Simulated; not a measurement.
# CeAl3Cu (I4mm): electron–phonon coupling and resistivity, part 2 of 3

Aim: how strongly do electrons couple to phonons in CeAl3Cu (I4mm), and what resistivity does that give?

DFT PBEsol, scalar-relativistic, plane waves, PAW, the trivalent lanthanide norm-conserving with 4f in the core; PAW set nc+soft_1.

So far. Step 2 (Relaxing cell and atoms): The largest force is now 0.0024 eV/Å and the largest stress component 0.0055 GPa. The relaxed cell has a = 4.232, c = 10.608 Å (conventional setting).

### Step 3. Tight relaxation

Residual forces and stress shift phonon frequencies, so the cell is relaxed again, with tight thresholds and the mesh and smearing of this input.

The input, input.yaml:

```yaml
crystal:
  lattice:
    - [-2.1158385368, 2.1158385368, 5.30394614]
    - [2.1158385368, -2.1158385368, 5.30394614]
    - [2.1158385368, 2.1158385368, -5.30394614]
  atoms:
    - { symbol: Ce, position: [0.9863687649, 0.9863687649, 0.0] }
    - { symbol: Al, position: [0.3925787191, 0.3925787191, 0.0] }
    - { symbol: Al, position: [0.2337598045, 0.7337598045, 0.5] }
    - { symbol: Al, position: [0.7337598045, 0.2337598045, 0.5] }
    - { symbol: Cu, position: [0.617822887, 0.617822887, 0.0] }
kpoints:
  mp_grid: { grid: [10, 10, 10] }
hamiltonian:
  xc: pbesol
  pseudopotentials:
    kind: paw
    paw:
      Ce: "pseudopotentials/pbe/nc/lanthanide_3plus/Ce.nc.paw"
      folder: soft_1
    xc_functional: pbe
scf:
  occupations: { method: methfessel_paxton, width: 0.2 }
output:
  forces: true
  stress: true
  eigenvalues: true
relax:
  adjacent_minimum: "off"
  f_tol: 0.001
  max_steps: 60
  cell: { stress_tol: 0.01 }
```

Launch:

```sh
$ dft run input.yaml --threads 8 --pin off --max-ram 20480MiB --backend cpu --events-out ev --progress --plain --runs-dir out
```

Numbers of over 12 decimals in the logs are rounded to 6 here.

The log of the run:

```text
[the first part of the log is left out]
  E_core_change = 0.263620  (= ΣΔE_core)
  E_smearing   = -0.000851  (= −TS)
  E_closure    = -0.000000  (closes the sum)
  Σ components = -9135.341525   (vs F -9135.341525, Δ=0.00e0)
--- Forces (eV/Å), atoms counted from 1 ---
  atom   1  Ce    -0.00000000     0.00000000    -0.00019143
  atom   2  Al    -0.00000000     0.00000000    -0.00016002
  atom   3  Al    -0.00000000     0.00000000     0.00034836
  atom   4  Al     0.00000000     0.00000000     0.00034836
[...]
--- Band table (eV; the first three rows and the last of 102) ---
[...]
--- Relaxed structure (5 steps of the walk, 5 accepted, 1 SCFs on fresh bases) ---
[...]
cell:  # Å, volume = 94.9857 Å³
    - [-2.119906, 2.119906, 5.284029]
    - [2.119906, -2.119906, 5.284029]
    - [2.119906, 2.119906, -5.284029]
  atoms:
    - { symbol: Ce, position: [0.985268, 0.985268, 0] }
    - { symbol: Al, position: [0.392859, 0.392859, 0] }
    - { symbol: Al, position: [0.233718, 0.733718, 0.5] }
    - { symbol: Al, position: [0.733718, 0.233718, 0.5] }
    - { symbol: Cu, position: [0.618728, 0.618728, 0] }
[key lines of the parts left out:]
P = ⅓ Tr σ = -0.0033 GPa (-0.033 kbar)
```

Run time: 38 s. Hardware: 8 threads of Arm Neoverse V1, shared host; peak memory 0.83 GiB; 4.9 min of CPU time.

Relaxation path:

| step | energy less that of the first step (eV) | largest force component (eV/Å) | pressure (GPa) | volume (Å³) |
| --- | --- | --- | --- | --- |
| 1 | 0.0000 | 0.0378 | -0.01 | 94.98 |
| 2 | -0.0004 | 0.0212 | -0.04 | 95.02 |
| 3 | -0.0006 | 0.0085 | -0.04 | 95.02 |
| 4 | -0.0006 | 0.0010 | 0.02 | 94.96 |
| 5 | -0.0006 | 0.0003 | 0.00 | 94.99 |
| 6 | -0.0006 | 0.0003 | 0.00 | 94.99 |

The log counts 1 steps on a newly chosen plane-wave basis, not all of them marked here; energy and pressure can jump at such steps.

| conventional cell, symmetrised | before | after | change |
| --- | --- | --- | --- |
| a (Å) | 4.232 | 4.240 | +0.2 % |
| b (Å) | 4.232 | 4.240 | +0.2 % |
| c (Å) | 10.608 | 10.568 | -0.4 % |
| volume (Å³/atom) | 19.00 | 19.00 | +0.0 % |

The atoms that moved most (Å, as changes of fractional coordinates times the final cell):

```
atom     dx     dy      dz  length
 Ce1  0.000  0.000  -0.012   0.012
 Cu5  0.000  0.000   0.010   0.010
```

The relaxed structure:

```cif
data_structure
_symmetry_space_group_name_H-M 'P 1'
_symmetry_Int_Tables_number 1
_cell_length_a 6.0753
_cell_length_b 6.0753
_cell_length_c 6.0753
_cell_angle_alpha 139.155
_cell_angle_beta 139.155
_cell_angle_gamma 59.139
_cell_volume 94.99
loop_
_atom_site_label
_atom_site_type_symbol
_atom_site_fract_x
_atom_site_fract_y
_atom_site_fract_z
_atom_site_occupancy
Ce1 Ce 0.98527 0.98527 0.00000 1
Al2 Al 0.39286 0.39286 0.00000 1
Al3 Al 0.23372 0.73372 0.50000 1
Al4 Al 0.73372 0.23372 0.50000 1
Cu5 Cu 0.61873 0.61873 0.00000 1
```

This step gave:

```yaml
pressure: -0.003328 GPa
```

The largest force is now 3.5e-4 eV/Å and the largest stress component 0.0035 GPa, small enough for phonons.

### Step 4. Coupling and resistivity: q 2×2×2, k 6×6×6, scattering 8×8×8

The cheapest meshes give a first estimate and the cost of a run.

The input, input.yaml:

```yaml
crystal:
  lattice:
    - [-2.1199055753, 2.1199055753, 5.2840290213]
    - [2.1199055753, -2.1199055753, 5.2840290213]
    - [2.1199055753, 2.1199055753, -5.2840290213]
  atoms:
    - { symbol: Ce, position: [0.985268118, 0.985268118, 0.0] }
    - { symbol: Al, position: [0.39285853, 0.39285853, 0.0] }
    - { symbol: Al, position: [0.2337176409, 0.7337176409, 0.5] }
    - { symbol: Al, position: [0.7337176409, 0.2337176409, 0.5] }
    - { symbol: Cu, position: [0.6187280501, 0.6187280501, 0.0] }
kpoints:
  mp_grid: { grid: [6, 6, 6] }
hamiltonian:
  xc: pbesol
  pseudopotentials:
    kind: paw
    paw:
      Ce: "pseudopotentials/pbe/nc/lanthanide_3plus/Ce.nc.paw"
      folder: soft_1
    xc_functional: pbe
scf:
  occupations: { method: methfessel_paxton, width: 0.2 }
output:
  eigenvalues: true
phonons:
  method: dfpt
  qmesh: [2, 2, 2]
  temperatures: { t_max: 1000, t_step: 50 }
  qpath:
    path:
      - [[0.0, 0.0, 0.0], [0.0, 0.0, 0.5], [0.25, 0.25, 0.25], [0.0, 0.5, 0.0], [0.0, 0.0, 0.0], [0.5, 0.5, -0.5], [0.29023858, 0.70976142, -0.29023858]]
      - [[-0.29023858, 0.29023858, 0.29023858], [0.0, 0.0, 0.0]]
      - [[0.0, 0.0, 0.5], [-0.08047716, 0.08047716, 0.5]]
      - [[0.5, 0.5, -0.08047716], [0.5, 0.5, -0.5]]
    npoints: 10
  electrical_resistivity:
    mesh: [8, 8, 8]
    temperatures: [20.0, 50.0, 80.0, 100.0, 150.0, 200.0, 273.0, 300.0, 400.0, 500.0, 600.0, 800.0]
  superconductivity: { mesh: [8, 8, 8], eliashberg_equations: false }
  electron_occupations: "off"
```

The log of the run:

```text
[...]
Crystal: 5 atoms, lattice volume = 94.986 Å³
Basis set: ecut = 653.07327 eV, 3615 PW (Γ), exchange–correlation on 108×108×108 points (8 copies of the dense FFT grid, shifted against one another)
Bands: 25, of which v1, the nominal top of the filled ones, is band 20 counted from 1 (19 counted from 0)
Symmetry: 8 space group operations
k-points: 30 of 216 (time reversal used)
[...]
SCF iter   1: F=—  HF=-9153.599041 eV  |F-HF|=—  |Δ(HF+E_count)|=         —  Δρ=7.43e-1  dr2=4.61e2  ethr=3.10e-3  ⟨swp⟩=5.8  Hψ=3284  notcnv=0
[...]
SCF iter  15: F=-9135.354404 eV  HF=-9135.354404 eV  |F-HF|=0.00e0  |Δ(HF+E_count)|=  3.64e-12  S|Δr|=    0.00e0  Δρ=4.57e-8  dr2=1.54e-12  ethr=1.00e-12  ⟨swp⟩=10.5  Hψ=4174  notcnv=0
SCF 1 converged in 15 iterations: F = -9135.354404 eV  dr2 = 1.54e-12
[...]
phonons: the bands overlap, so this run is a metal and interpolates without the dipole-dipole term. If the crystal is really an insulator or semiconductor, its LO-TO splitting is missing
NSCF: frozen V_eff on 30 k-points
[...]
DFPT response loops at q = (0, 0, 0) (fractional): preconditioner auto → Kerker (q_TF=auto, 2.352 Å⁻¹) (partly filled bands, converged f_vac=0.000); β = 1.00, the filter's whole step (`scf.mixing.beta` (0.50) is not read by the response loops under this deck's `scf.mixing.preconditioner`; to damp them name `kerker` or `kerker_dos`, under which they read `scf.mixing.beta`, and type it under 1.00, their step now; both keys bind the ground state too); Broyden in place of MSR1
[...]
SCF iter   1: F=—  HF=-9153.599041 eV  |F-HF|=—  |Δ(HF+E_count)|=         —  Δρ=7.43e-1  dr2=4.61e2  ethr=3.10e-3  ⟨swp⟩=5.8  Hψ=3284  notcnv=0
[...]
SCF iter  15: F=-9135.354404 eV  HF=-9135.354404 eV  |F-HF|=1.82e-12  |Δ(HF+E_count)|=  3.64e-12  S|Δr|=    0.00e0  Δρ=4.62e-8  dr2=1.54e-12  ethr=1.00e-12  ⟨swp⟩=3.0  Hψ=1740  notcnv=0
SCF 2 converged in 15 iterations: F = -9135.354404 eV  dr2 = 1.54e-12
[...]
SCF converged after 15 iterations
Stability not checked: this state was not tested for a lower state beside it, because cold or Methfessel-Paxton smearing, or corrected tetrahedra, fill the levels in a way that the test cannot read (fill_not_monotonic; see scf.lower_state_search)
Free energy (F): -9135.354404 eV
[...]
Internal energy: -9135.357876 eV  (E = F + TS)
E sigma→0 (E₀):  -9135.355272 eV
Entropy (-TS):   0.003472 eV (0.694 meV/atom)
Fermi energy:    9.947252 eV
[...]
--- Band table (eV; the first three rows and the last of 30) ---
  k-point 0: bands = [... 16 lower, 8.4601, 8.4601, 9.0028, 10.8565, 11.8192, 11.8995, 11.8995, 12.7160, ... 1 higher]
  k-point 1: bands = [... 16 lower, 7.4467, 8.8566, 9.2146, 9.5329, 12.1956, 12.2017, 13.0602, 13.3822, ... 1 higher]
  k-point 2: bands = [... 16 lower, 6.9506, 8.3713, 8.6762, 8.9543, 11.8596, 12.8073, 13.1821, 13.9222, ... 1 higher]
  k-point 29: bands = [... 16 lower, 8.8258, 8.8258, 10.0738, 10.9287, 11.0458, 11.0458, 12.8220, 13.0569, ... 1 higher]
--- Phonons (Γ-DFPT): 9 representative perturbations + reference (Σ response iterations 38) ---
  ASR residual: 8.401e-5 → 0.000e0 eV/Å²; symmetrization residual: 1.114e-7 eV/Å²
  ASR residual per site (eV/Å²): 8.40e-5 6.18e-6 6.08e-6 6.08e-6 4.04e-5
  Γ frequencies (cm⁻¹): 0.00 0.00 0.00 109.84 109.84 114.51 190.75 190.75 249.57 262.28 283.54 283.54 309.01 309.01 337.18
--- Phonons (arbitrary-q DFPT): 4 irreducible q on the 2×2×2 mesh ---
  q = [0.0000, 0.0000, 0.0000] (star 1, of the zone-centre solve; hermiticity 2.48e-8, symmetrization 3.70e-13): -0.00 -0.00 0.00 109.84 109.84 114.51 190.75 190.75 249.57 262.28 283.54 283.54 309.01 309.01 337.18
  q = [0.0000, 0.0000, -0.5000] (star 2, 9 solved perturbations in 546 linear systems a pass and spin channel, the states on 68 of 216 k-point pairs; hermiticity 4.02e-8, symmetrization 1.85e-12): 92.41 105.12 110.75 122.29 140.38 145.87 214.08 217.96 229.84 236.65 254.09 305.81 311.50 314.84 350.01
  q = [0.0000, -0.5000, 0.0000] (star 4, 15 solved perturbations on 68 of 216 k-point pairs; hermiticity 7.21e-8, symmetrization 1.03e-12): 94.85 96.79 107.71 123.60 129.81 153.42 176.32 209.41 222.17 259.60 292.01 299.11 299.64 306.14 345.86
[...]
sum rule: each row above includes the acoustic sum rule's correction from the zone centre's row sums; it moved no ω² by more than (0.42 cm⁻¹)²
  mesh force constants: q→R imaginary residual 8.85e-18; ASR residual 8.401e-5 → 0.000e0 eV/Å²; symmetrization residual 6.217e-15 eV/Å²
  interpolated dispersion: 94 rows × 15 modes
  density of states and harmonic sums: on the 16×16×22 q-mesh, interpolated from the force constants of a 2×2×2 supercell (no non-analytic term)
  largest difference from the sums on the solved wave vectors: F 8.39e-2 eV, S 1.16e-4 and C_V 3.23e-5 eV/K
  zero-point energy: 0.191145 eV/cell   skipped modes (ω ≤ 0): 3   left out of the sums: 3.55e-5 of the cell's modes: C_V's classical limit lies that fraction below 3 k_B per atom; for a crystal, a wire or a layer, F and S can be off by more, and a phonons.interpolated_qmesh denser along its periods is the remedy for the sampling
--- Electrical resistivity: potentials and phonons of a 2×2×2 supercell ---
  scattering by harmonic phonons alone, with no dipole-dipole term; scattering by other electrons, impurities, surfaces and spin disorder is left out, and so is spin–orbit coupling
  the resistivity is that of a variational response, whose dependence on the energy is improved iteratively
  at the Fermi level of each mesh (of a tensor a third of its trace):
           mesh   spin    states/(eV spin)  plasma energy (eV)         λ      λ_tr    ħω_log (meV)
          8×8×8                     0.6087              4.2042    0.1902    0.1959          18.868
          4×4×4                     0.5147              3.3675    0.1543    0.1618          19.530
  resistivity on the deck's mesh, µΩ·cm:
     T (K)       trace/3  mesh converged            xx            yy            zz    lowest order   relaxation time
     20.00     1.3605e-2              no     1.0751e-2     1.0751e-2     1.9315e-2       2.9438e-2         1.6415e-2
     50.00     5.4358e-1              no     4.5688e-1     4.5688e-1     7.1698e-1       6.9593e-1         5.4027e-1
     80.00      1.7067e0              no      1.4875e0      1.4875e0      2.1451e0        1.9051e0          1.6614e0
    100.00      2.6387e0              no      2.3374e0      2.3374e0      3.2413e0        2.8420e0          2.5703e0
    150.00      5.1548e0              no      4.6682e0      4.6682e0      6.1280e0        5.3269e0          5.0451e0
    200.00      7.6901e0              no      7.0298e0      7.0298e0      9.0108e0        7.8290e0          7.5473e0
    273.00      1.1309e1              no      1.0396e1      1.0396e1      1.3137e1        1.1441e1          1.1120e1
    300.00      1.2633e1              no      1.1623e1      1.1623e1      1.4652e1        1.2778e1          1.2424e1
    400.00      1.7505e1              no      1.6130e1      1.6130e1      2.0255e1        1.7727e1          1.7231e1
    500.00      2.2376e1              no      2.0616e1      2.0616e1      2.5896e1        2.2740e1          2.2034e1
    600.00      2.7252e1              no      2.5088e1      2.5088e1      3.1579e1        2.7806e1          2.6841e1
    800.00      3.6993e1              no      3.3980e1      3.3980e1      4.3021e1        3.8054e1          3.6440e1
  mean free path at 20 K (of a tensor a third of its trace): 21501 nm by what each carries, 16805 by the Fermi surface alone
  Hall coefficient in a weak field at 20 K (a third of the trace): 2.145e-10 m³/C (how far it moves between the two finest meshes is not known); by each state's relaxation time: 1.611e-10 m³/C; by a constant relaxation time: 1.591e-10 m³/C
[...]
the resistivity times a path that all electrons share, by the Fermi surface of the deck's mesh alone (a third of the trace): 2.131e-15 Ω·m²
  not converged in the mesh (λ; λ_tr; the resistivity at 20 K by 17.18 %; the resistivity at 50 K by 61.53 %; the resistivity at 80 K by 67.09 %; the resistivity at 100 K by 69.87 %; the resistivity at 150 K by 74.08 %; the resistivity at 200 K by 75.72 %; the resistivity at 273 K by 76.40 %; the resistivity at 300 K by 76.44 %; the resistivity at 400 K by 76.69 %; the resistivity at 500 K by 76.81 %; the resistivity [...]
  vibrations of 8 cells: unjudged by the run; compare a larger repeat
  the changes of the potential over all sites missed a rigid shift's by 0.00 % (the site terms' by 0.02 %)
  between the force constants' wavevectors the phonons are obtained by Fourier interpolation alone: phonons.electron_occupations is off
--- Superconductivity: potentials and phonons of a 2×2×2 supercell ---
  pairing by harmonic phonons, in the closed forms alone; spin fluctuations are left out, and so is spin–orbit coupling
           mesh         λ    ħω_log (meV)  μ* declared at (meV)
          8×8×8    0.1902          18.868               23.985
          4×4×4    0.1543          19.530               24.540
  λ by the species' shares of the modes' patterns: Ce 0.0538, Al 0.0947, Cu 0.0416
  transition temperature on the deck's mesh (K), isotropic and anisotropic, restricted to the Fermi surface (FSR) and over the full bandwidth (FBW), and the last with the density of states resolved in a narrower window:
        μ*   McMillan   Allen–Dynes      iso. FSR      iso. FBW    aniso. FSR    aniso. FBW  narrow window
      0.08      0.001         0.001             -             -             -             -              -
      0.10      0.000         0.000             -             -             -             -              -
      0.12      0.000         0.000             -             -             -             -              -
      0.13      0.000         0.000             -             -             -             -              -
      0.14      0.000         0.000             -             -             -             -              -
      0.16      0.000         0.000             -             -             -             -              -
      0.20          -             -             -             -             -             -              -
  not judged without the Eliashberg equations: between neighbouring meshes, the two finest first, λ moves by 18.85 %
  vibrations of 8 cells: unjudged by the run; compare a larger repeat
[...]
```

Elapsed: 5.6 min, on 8 threads; peak memory 1.7 GiB; 43 min of CPU time.

In the SCF lines HF is the Harris–Foulkes energy and dr2 the Hartree energy of the density residual, in eV; the loop may stop once dr2 is under the threshold and the program's other checks hold. Hψ counts applications of the Hamiltonian.

This step gave:

```
zero point energy                                                              : 0.1911 eV/cell
share of imaginary modes in the plain interpolation between solved wavevectors : 0
highest frequency, solved or plainly interpolated                              : 350.0 cm⁻¹
Debye temperature (second moment)                                              : 415 K
resistivity at 300 K                                                           : 12.63 μΩ cm, mean of the axes
coupling constant λ                                                            : 0.1902
density of states at the Fermi level                                           : 0.6087 states/eV a spin and cell
log mean phonon energy ħω_log                                                  : 18.87 meV
transport coupling constant λ_tr                                               : 0.1917, 0.1917, 0.2042 (xx, yy, zz)
Drude plasma energy                                                            : 4.308, 4.308, 3.988 eV (xx, yy, zz)
resistivity times mean free path                                               : 20.99, 20.99, 21.96 × 10⁻¹⁶ Ω m² (xx, yy, zz)
second-moment phonon energy ħω₂                                                : 23.98 meV
```

The Eliashberg function α²F has structure finer than the step of the table below, so its rows give means over 2.5 meV, whole bins alone (the curve runs from 0.17 to 43.2 meV). Peaks (meV: height): α²F 15.09: 0.134, 22.89: 0.114, 30.68: 0.0749, 37.80: 0.443, 42.89: 0.160; α²F tr 15.09: 0.143, 22.89: 0.0943, 28.31: 0.0707, 37.80: 0.427.

Eliashberg function α²F against phonon energy; means over each step:

```
phonon energy (meV)      α²F   α²F tr
                2.5   1.5e-4   4.5e-5
                5.0  0.00259  0.00169
                7.5  0.00944  0.00873
               10.0   0.0389   0.0440
               12.5   0.0756   0.0861
               15.0    0.108    0.110
               17.5   0.0321   0.0388
               20.0  0.00384  0.00346
               22.5   0.0581   0.0484
               25.0   0.0622   0.0648
               27.5   0.0491   0.0602
               30.0   0.0499   0.0470
               32.5   0.0213   0.0184
               35.0   0.0402   0.0336
               37.5    0.196    0.185
               40.0   0.0115   0.0145
```

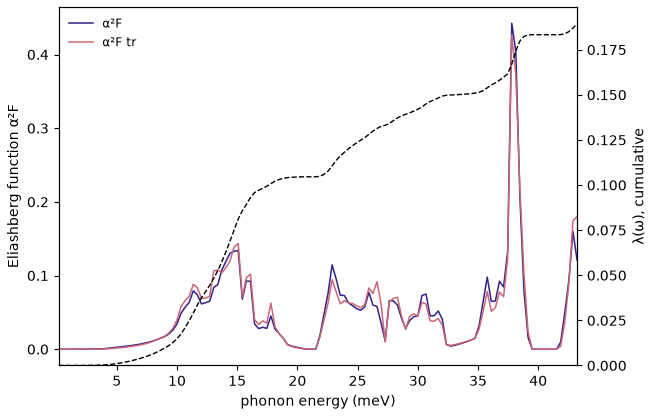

Eliashberg function α²F against phonon energy. The dashed line is the running λ.

Resistivity, by row:

```csv
T (K),ρ_xx (μΩ cm),ρ_yy,ρ_zz,"ρ by Ziman's lowest order, mean","ρ by relaxation times, mean",within 2 % of the coarser mesh
20,0.01075,0.01075,0.01931,0.02944,0.01641,no
50,0.4569,0.4569,0.717,0.6959,0.5403,no
80,1.487,1.487,2.145,1.905,1.661,no
100,2.337,2.337,3.241,2.842,2.57,no
150,4.668,4.668,6.128,5.327,5.045,no
200,7.03,7.03,9.011,7.829,7.547,no
273,10.4,10.4,13.14,11.44,11.12,no
300,11.62,11.62,14.65,12.78,12.42,no
400,16.13,16.13,20.25,17.73,17.23,no
500,20.62,20.62,25.9,22.74,22.03,no
600,25.09,25.09,31.58,27.81,26.84,no
800,33.98,33.98,43.02,38.05,36.44,no
```

By its own test the run is not converged in the mesh. λ = 0.190 and 12.6 μΩ cm at 300 K. The run's own test puts 76 % between its two finest meshes on the component of the resistivity at 300 K that moves most, so it is not converged. By the run's own test λ moves by 19 % between its two finest scattering meshes.

(Continued in part 3 of 3.)

[Logs are printed without paths, hosts, clocks, repeated set-up lines and the standing remarks that a program may print on its own settings, such as how far it seeks lower states.]

[Hosts, paths, dates, database ids (printed as entryN), source tags and the programs' standing remarks are cut or masked in the printed files.]
